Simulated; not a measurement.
Molecular dynamics of GeSiN₂H₆ (part 1 of 3)

GeSiN₂H₆, computed with RKS PBE-d4/6-31G*.

The geometry comes from this level: PBE0-D4/def2-TZVP. Figures and captions count atoms from 1; the log counts them from 0 in places.

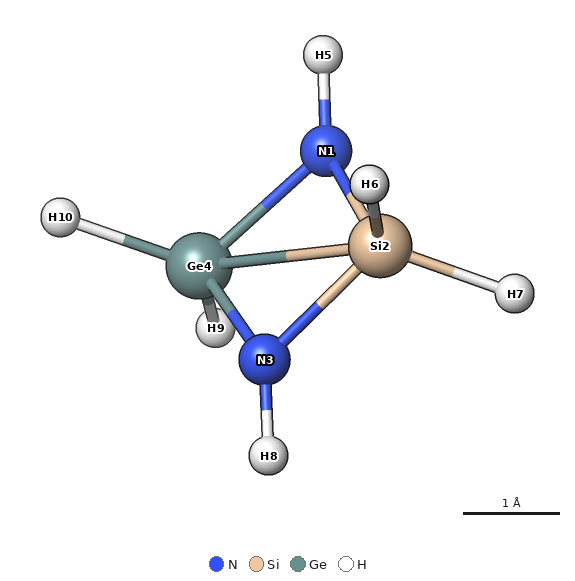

Fig. 1: The starting structure (ball-and-stick view, seen at a tilt; atoms are numbered from 1 in the order of the input). Sticks mark near contacts.

## Input file
```yaml
crystal:
  periodic: [false, false, false]
  atoms:
    - {symbol: N, position_ang: [-0.546353, 0.771358, -0.769865]}
    - {symbol: Si, position_ang: [0.441240, -0.629376, -1.016712]}
    - {symbol: N, position_ang: [0.594010, -0.827042, 0.696693]}
    - {symbol: Ge, position_ang: [-0.448649, 0.653686, 1.073638]}
    - {symbol: H, position_ang: [-0.614915, 1.608540, -1.320310]}
    - {symbol: H, position_ang: [1.708210, -0.359022, -1.756321]}
    - {symbol: H, position_ang: [-0.217361, -1.776671, -1.706112]}
    - {symbol: H, position_ang: [0.667378, -1.669820, 1.237879]}
    - {symbol: H, position_ang: [-1.781674, 0.357306, 1.791864]}
    - {symbol: H, position_ang: [0.281215, 1.819840, 1.772245]}
basis:
  gaussian: {orbitals: "6-31G*"}
hamiltonian: {xc: {name: PBE}, dispersion: d4}
md: {timestep: 1 fs, n_steps: 50, ensemble: nvt_langevin, temperature: 500, initial_velocities: maxwell_boltzmann, friction: 0.01, seed: 985}
```

Hardware: 4 threads of Arm Neoverse V1, 23 GiB of memory available, shared host.

Command:
```bash
dft run in.yaml --threads 4 --pin off --events-out ev --progress --plain --max-ram 10444MiB
```

## Log
```
Functional definition: PBE
  name "PBE"
  cite "Perdew, Burke & Ernzerhof, Phys. Rev. Lett. 77, 3865 (1996) doi:10.1103/PhysRevLett.77.3865"
  parent pbe
  parameter kappa = 0.804
  parameter beta = 0.06672455060314922
  exchange = pbe_x(kappa = kappa, mu = beta*pi^2/3)
  correlation = pbe_c(beta = beta)
1193 factors; their error is unknown
mean field evaluation 1: about -67433.9778 eV, gradient 9.0e1 eV
mean field evaluation 2: about -67345.4182 eV, gradient 1.8e2 eV
mean field evaluation 4: about -67449.5524 eV, gradient 1.0e1 eV
mean field evaluation 8: about -67449.7303 eV, gradient 1.8e-1 eV
mean field evaluation 16: about -67449.6741 eV, gradient 6.5e-5 eV
mean field -67449.67413785 eV, -2478.7298055350 hartree, gradient 6.5e-5 eV, S^2 0.000000; 0 other end points of the search recorded, 0 dependent functions left out
the calculation of the forces begins
reference -67449.67417983 eV, -2478.7298070774 hartree; 33, 33 occupied and 63, 63 virtual orbitals, 1193 factors
md step     0: t =     0.00 fs  T =   450.0 K  F+E_penalty+E_count = -67449.91819072 eV  E_kin = 0.581670 eV  (26 SCF iters)
these checks for a lower state are left out or cut short: starts, cluster_reference, orbital_swaps, neighbouring_geometries, increment
1193 factors; their error is unknown
mean field -67449.63460610 eV, -2478.7283527697 hartree, gradient 2.5e-5 eV, S^2 0.000000; 0 other end points of the search recorded, 0 dependent functions left out
the calculation of the forces begins
reference -67449.63464803 eV, -2478.7283543109 hartree; 33, 33 occupied and 63, 63 virtual orbitals, 1193 factors
md step     1: t =     1.00 fs  T =   440.9 K  F+E_penalty+E_count = -67449.87846301 eV  E_kin = 0.569897 eV  (29 SCF iters, 3 dispersion substeps)
[... from here on the SCF iterations and repeated set-up lines of each step are left out, up to the last step ...]
md step     2: t =     2.00 fs  T =   445.4 K  F+E_penalty+E_count = -67449.80283309 eV  E_kin = 0.575766 eV  (30 SCF iters, 3 dispersion substeps)
md step     3: t =     3.00 fs  T =   406.8 K  F+E_penalty+E_count = -67449.73947106 eV  E_kin = 0.525883 eV  (30 SCF iters, 3 dispersion substeps)
md step     4: t =     4.00 fs  T =   408.7 K  F+E_penalty+E_count = -67449.71757966 eV  E_kin = 0.528306 eV  (29 SCF iters, 3 dispersion substeps)
md step     5: t =     5.00 fs  T =   436.6 K  F+E_penalty+E_count = -67449.71392879 eV  E_kin = 0.564329 eV  (29 SCF iters, 3 dispersion substeps)
md step     6: t =     6.00 fs  T =   436.6 K  F+E_penalty+E_count = -67449.69834675 eV  E_kin = 0.564349 eV  (28 SCF iters, 3 dispersion substeps)
md step     7: t =     7.00 fs  T =   408.3 K  F+E_penalty+E_count = -67449.67169416 eV  E_kin = 0.527810 eV  (30 SCF iters, 3 dispersion substeps)
md step     8: t =     8.00 fs  T =   375.7 K  F+E_penalty+E_count = -67449.64080401 eV  E_kin = 0.485588 eV  (30 SCF iters, 3 dispersion substeps)
md step     9: t =     9.00 fs  T =   329.9 K  F+E_penalty+E_count = -67449.58195734 eV  E_kin = 0.426447 eV  (30 SCF iters, 3 dispersion substeps)
md step    10: t =    10.00 fs  T =   268.7 K  F+E_penalty+E_count = -67449.50354772 eV  E_kin = 0.347340 eV  (30 SCF iters, 3 dispersion substeps)
md step    11: t =    11.00 fs  T =   220.0 K  F+E_penalty+E_count = -67449.47000457 eV  E_kin = 0.284314 eV  (31 SCF iters, 3 dispersion substeps)
md step    12: t =    12.00 fs  T =   241.7 K  F+E_penalty+E_count = -67449.49345611 eV  E_kin = 0.312373 eV  (32 SCF iters, 3 dispersion substeps)
md step    13: t =    13.00 fs  T =   273.8 K  F+E_penalty+E_count = -67449.53341151 eV  E_kin = 0.353923 eV  (30 SCF iters, 3 dispersion substeps)
md step    14: t =    14.00 fs  T =   279.9 K  F+E_penalty+E_count = -67449.56642982 eV  E_kin = 0.361746 eV  (30 SCF iters, 3 dispersion substeps)
md step    15: t =    15.00 fs  T =   298.6 K  F+E_penalty+E_count = -67449.59137355 eV  E_kin = 0.386001 eV  (31 SCF iters, 3 dispersion substeps)
md step    16: t =    16.00 fs  T =   330.5 K  F+E_penalty+E_count = -67449.62703706 eV  E_kin = 0.427268 eV  (31 SCF iters, 3 dispersion substeps)
md step    17: t =    17.00 fs  T =   336.5 K  F+E_penalty+E_count = -67449.66358466 eV  E_kin = 0.434938 eV  (31 SCF iters, 3 dispersion substeps)
md step    18: t =    18.00 fs  T =   314.5 K  F+E_penalty+E_count = -67449.67010210 eV  E_kin = 0.406500 eV  (31 SCF iters, 3 dispersion substeps)
md step    19: t =    19.00 fs  T =   293.2 K  F+E_penalty+E_count = -67449.64731703 eV  E_kin = 0.378989 eV  (30 SCF iters, 3 dispersion substeps)
md step    20: t =    20.00 fs  T =   277.0 K  F+E_penalty+E_count = -67449.65205944 eV  E_kin = 0.358073 eV  (31 SCF iters, 3 dispersion substeps)
md step    21: t =    21.00 fs  T =   360.5 K  F+E_penalty+E_count = -67449.69884280 eV  E_kin = 0.466042 eV  (29 SCF iters, 3 dispersion substeps)
md step    22: t =    22.00 fs  T =   374.2 K  F+E_penalty+E_count = -67449.72321036 eV  E_kin = 0.483658 eV  (30 SCF iters, 3 dispersion substeps)
md step    23: t =    23.00 fs  T =   377.9 K  F+E_penalty+E_count = -67449.69355420 eV  E_kin = 0.488481 eV  (30 SCF iters, 3 dispersion substeps)
md step    24: t =    24.00 fs  T =   363.5 K  F+E_penalty+E_count = -67449.65214158 eV  E_kin = 0.469859 eV  (31 SCF iters, 3 dispersion substeps)
md step    25: t =    25.00 fs  T =   372.5 K  F+E_penalty+E_count = -67449.65652619 eV  E_kin = 0.481520 eV  (31 SCF iters, 3 dispersion substeps)
md step    26: t =    26.00 fs  T =   426.4 K  F+E_penalty+E_count = -67449.68518983 eV  E_kin = 0.551118 eV  (31 SCF iters, 3 dispersion substeps)
md step    27: t =    27.00 fs  T =   453.2 K  F+E_penalty+E_count = -67449.67072924 eV  E_kin = 0.585787 eV  (30 SCF iters, 3 dispersion substeps)
md step    28: t =    28.00 fs  T =   412.1 K  F+E_penalty+E_count = -67449.59505104 eV  E_kin = 0.532650 eV  (31 SCF iters, 3 dispersion substeps)
md step    29: t =    29.00 fs  T =   375.5 K  F+E_penalty+E_count = -67449.54229753 eV  E_kin = 0.485397 eV  (31 SCF iters, 3 dispersion substeps)
md step    30: t =    30.00 fs  T =   416.6 K  F+E_penalty+E_count = -67449.57431989 eV  E_kin = 0.538524 eV  (30 SCF iters, 3 dispersion substeps)
md step    31: t =    31.00 fs  T =   407.9 K  F+E_penalty+E_count = -67449.59434187 eV  E_kin = 0.527256 eV  (29 SCF iters, 3 dispersion substeps)
md step    32: t =    32.00 fs  T =   405.9 K  F+E_penalty+E_count = -67449.54431022 eV  E_kin = 0.524722 eV  (30 SCF iters, 3 dispersion substeps)
md step    33: t =    33.00 fs  T =   384.7 K  F+E_penalty+E_count = -67449.47755458 eV  E_kin = 0.497216 eV  (30 SCF iters, 3 dispersion substeps)
md step    34: t =    34.00 fs  T =   421.5 K  F+E_penalty+E_count = -67449.47373844 eV  E_kin = 0.544837 eV  (30 SCF iters, 3 dispersion substeps)
md step    35: t =    35.00 fs  T =   427.6 K  F+E_penalty+E_count = -67449.51064889 eV  E_kin = 0.552728 eV  (30 SCF iters, 3 dispersion substeps)
md step    36: t =    36.00 fs  T =   433.8 K  F+E_penalty+E_count = -67449.49910066 eV  E_kin = 0.560729 eV  (30 SCF iters, 3 dispersion substeps)
md step    37: t =    37.00 fs  T =   389.0 K  F+E_penalty+E_count = -67449.44581443 eV  E_kin = 0.502870 eV  (29 SCF iters, 3 dispersion substeps)
md step    38: t =    38.00 fs  T =   409.9 K  F+E_penalty+E_count = -67449.45898205 eV  E_kin = 0.529800 eV  (30 SCF iters, 3 dispersion substeps)
md step    39: t =    39.00 fs  T =   454.3 K  F+E_penalty+E_count = -67449.50315165 eV  E_kin = 0.587186 eV  (30 SCF iters, 3 dispersion substeps)
md step    40: t =    40.00 fs  T =   469.2 K  F+E_penalty+E_count = -67449.48775390 eV  E_kin = 0.606487 eV  (30 SCF iters, 3 dispersion substeps)
md step    41: t =    41.00 fs  T =   423.5 K  F+E_penalty+E_count = -67449.41162545 eV  E_kin = 0.547404 eV  (30 SCF iters, 3 dispersion substeps)
md step    42: t =    42.00 fs  T =   421.3 K  F+E_penalty+E_count = -67449.35668437 eV  E_kin = 0.544568 eV  (30 SCF iters, 3 dispersion substeps)
md step    43: t =    43.00 fs  T =   438.9 K  F+E_penalty+E_count = -67449.35796115 eV  E_kin = 0.567262 eV  (31 SCF iters, 3 dispersion substeps)
md step    44: t =    44.00 fs  T =   496.3 K  F+E_penalty+E_count = -67449.37822649 eV  E_kin = 0.641484 eV  (30 SCF iters, 3 dispersion substeps)
md step    45: t =    45.00 fs  T =   448.4 K  F+E_penalty+E_count = -67449.34672042 eV  E_kin = 0.579542 eV  (31 SCF iters, 3 dispersion substeps)
md step    46: t =    46.00 fs  T =   390.9 K  F+E_penalty+E_count = -67449.24564642 eV  E_kin = 0.505331 eV  (31 SCF iters, 3 dispersion substeps)
md step    47: t =    47.00 fs  T =   336.7 K  F+E_penalty+E_count = -67449.17456067 eV  E_kin = 0.435231 eV  (32 SCF iters, 3 dispersion substeps)
md step    48: t =    48.00 fs  T =   355.9 K  F+E_penalty+E_count = -67449.20277588 eV  E_kin = 0.459990 eV  (32 SCF iters, 3 dispersion substeps)
md step    49: t =    49.00 fs  T =   383.9 K  F+E_penalty+E_count = -67449.24330612 eV  E_kin = 0.496287 eV  (31 SCF iters, 3 dispersion substeps)
these checks for a lower state are left out or cut short: starts, cluster_reference, orbital_swaps, neighbouring_geometries, increment
1193 factors; their error is unknown
mean field -67448.98693316 eV, -2478.7045512284 hartree, gradient 1.2e-5 eV, S^2 0.000000; 0 other end points of the search recorded, 0 dependent functions left out
the calculation of the forces begins
reference -67448.98697606 eV, -2478.7045528049 hartree; 33, 33 occupied and 63, 63 virtual orbitals, 1193 factors
1193 factors; their error is unknown
mean field evaluation 416: about -67446.3953 eV, gradient 2.8e1 eV
mean field -67448.98693316 eV, -2478.7045512284 hartree, gradient 1.6e-5 eV, S^2 0.000000; 1 other end points of the search recorded, 0 dependent functions left out
the calculation of the forces begins
reference -67448.98697606 eV, -2478.7045528049 hartree; 33, 33 occupied and 63, 63 virtual orbitals, 1193 factors
md step    50: t =    50.00 fs  T =   373.2 K  F+E_penalty+E_count = -67449.22504618 eV  E_kin = 0.482462 eV  (30 SCF iters, 3 dispersion substeps)
```

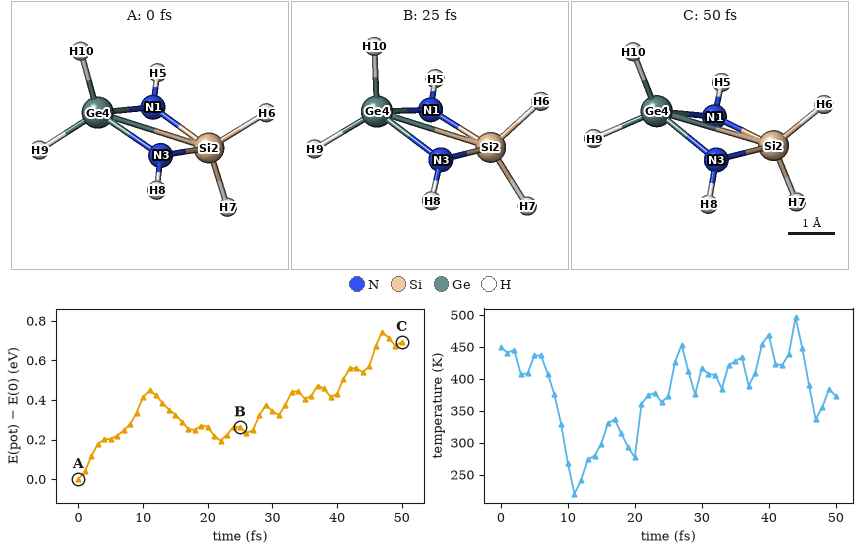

Fig. 2: Frames of the molecular dynamics (ball-and-stick, seen at a tilt) above the curves, on which the letters mark them. The trajectory kept here has 51 frames over 50 fs. The temperature starts at 450 K, ranges from 220 to 496 K and averages 413 K over the second half. The potential energy ends 0.693 eV above its first value. After an unweighted best fit of the last frame on the first, the root-mean-square displacement is 0.29 Å, and H8 has moved furthest (0.51 Å).

```
Total energy: -67449.22508907 eV, -2478.7133032967 hartree
Atom 0 at    -0.448452     0.785144    -0.939018 Å, force     0.198498     1.717965     0.778577 eV/Å
Atom 1 at     0.774881    -0.476572    -1.013871 Å, force    -1.131979     0.565356     2.460716 eV/Å
Atom 2 at     0.393267    -0.913715     0.762516 Å, force     1.849957     0.783501    -1.483320 eV/Å
Atom 3 at    -0.518803     0.645069     1.115299 Å, force    -0.087699     0.418994    -1.468995 eV/Å
Atom 4 at    -0.392047     1.679857    -1.509096 Å, force    -0.081784    -0.954677     0.883819 eV/Å
Atom 5 at     2.184885    -0.098826    -1.247504 Å, force     0.448480     0.079256    -0.075236 eV/Å
Atom 6 at     0.356573    -1.517029    -1.909211 Å, force    -0.087314    -1.117983    -0.852161 eV/Å
Atom 7 at    -0.073546    -1.787980     0.844472 Å, force    -0.728874    -1.092460     0.458052 eV/Å
Atom 8 at    -1.913283     0.542267     1.703212 Å, force    -0.944773    -0.341147    -0.076507 eV/Å
Atom 9 at     0.023451     1.677898     2.192098 Å, force     0.565488    -0.058805    -0.624944 eV/Å
Dipole moment:    -0.054593     0.100483    -0.057912 e Å
```

## Trajectory as extended XYZ (Å, eV, eV/Å), 44 of the 51 frames kept, from step=0 to step=50
```
10
Properties=species:S:1:pos:R:3:forces:R:3 step=0 time_fs=0.0 energy=-67449.91819 temperature=450.0
N    -0.5464    0.7714   -0.7699   -0.3940   0.0457  -0.1062
Si    0.4412   -0.6294   -1.0167    0.2096  -0.3032  -0.4940
N     0.5940   -0.8270    0.6967    0.3452   0.0252   0.2214
Ge   -0.4486    0.6537    1.0736   -0.1470   0.2112   0.3441
H    -0.6149    1.6085   -1.3203   -0.0131   0.5188  -0.2793
H     1.7082   -0.3590   -1.7563    0.2419   0.0456  -0.1829
H    -0.2174   -1.7767   -1.7061   -0.1007  -0.2489  -0.1483
H     0.6674   -1.6698    1.2379   -0.0110  -0.4836   0.3368
H    -1.7817    0.3573    1.7919   -0.2686  -0.0589   0.1620
H     0.2812    1.8198    1.7722    0.1375   0.2481   0.1463
10
Properties=species:S:1:pos:R:3:forces:R:3 step=1 time_fs=1.0 energy=-67449.87846 temperature=440.9
N    -0.5383    0.7739   -0.7652   -0.3314  -0.6870   0.2808
Si    0.4445   -0.6283   -1.0201    0.7014   0.2708  -0.0329
N     0.5899   -0.8331    0.7028    0.3773  -0.4567   0.3206
Ge   -0.4503    0.6536    1.0719   -0.5645  -0.0308   0.6411
H    -0.6337    1.5869   -1.3169   -0.1112   1.2324  -0.7410
H     1.7185   -0.3268   -1.7579    0.0933  -0.0211  -0.0903
H    -0.1835   -1.7511   -1.6992   -0.4079  -0.7796  -0.4781
H     0.6648   -1.6957    1.2405   -0.0892   0.1164  -0.0029
H    -1.7952    0.3771    1.8342    0.0423  -0.0450  -0.0954
H     0.2539    1.8151    1.7789    0.2898   0.4006   0.1980
10
Properties=species:S:1:pos:R:3:forces:R:3 step=2 time_fs=2.0 energy=-67449.80283 temperature=445.4
N    -0.5299    0.7753   -0.7599   -0.3581  -0.6838   0.1909
Si    0.4482   -0.6268   -1.0235    1.1729   0.8373   0.4418
N     0.5859   -0.8396    0.7087    0.4074  -0.9110   0.4193
Ge   -0.4520    0.6534    1.0700   -0.8974  -0.1835   0.9928
H    -0.6550    1.5787   -1.3190   -0.1434   1.2350  -0.7459
H     1.7278   -0.2920   -1.7573   -0.0311  -0.0963  -0.0168
H    -0.1528   -1.7284   -1.6939   -0.7001  -1.3188  -0.8205
H     0.6584   -1.7214    1.2461   -0.1574   0.6919  -0.3282
H    -1.8084    0.3960    1.8768    0.3145  -0.0464  -0.3405
H     0.2276    1.8167    1.7865    0.3927   0.4756   0.2071
10
Properties=species:S:1:pos:R:3:forces:R:3 step=3 time_fs=3.0 energy=-67449.73947 temperature=406.8
N    -0.5221    0.7758   -0.7537   -0.5135  -0.0669  -0.3410
Si    0.4530   -0.6252   -1.0268    1.4547   1.1834   0.7872
N     0.5818   -0.8472    0.7141    0.3994  -1.0933   0.3862
Ge   -0.4538    0.6530    1.0685   -1.1045  -0.2526   1.3597
H    -0.6804    1.5830   -1.3247   -0.0491   0.6212  -0.3306
H     1.7351   -0.2537   -1.7533   -0.1182  -0.1792   0.0289
H    -0.1286   -1.7174   -1.6959   -0.8427  -1.6157  -1.0223
H     0.6461   -1.7410    1.2503   -0.1858   0.9959  -0.4969
H    -1.8179    0.4145    1.9172    0.5100  -0.0674  -0.5444
H     0.2041    1.8229    1.7953    0.4497   0.4746   0.1731
```

The run behind this (10 atoms in its input) took 63 s (wall time) on 4 threads of Arm Neoverse V1. The machine was shared, and the program was a development build.
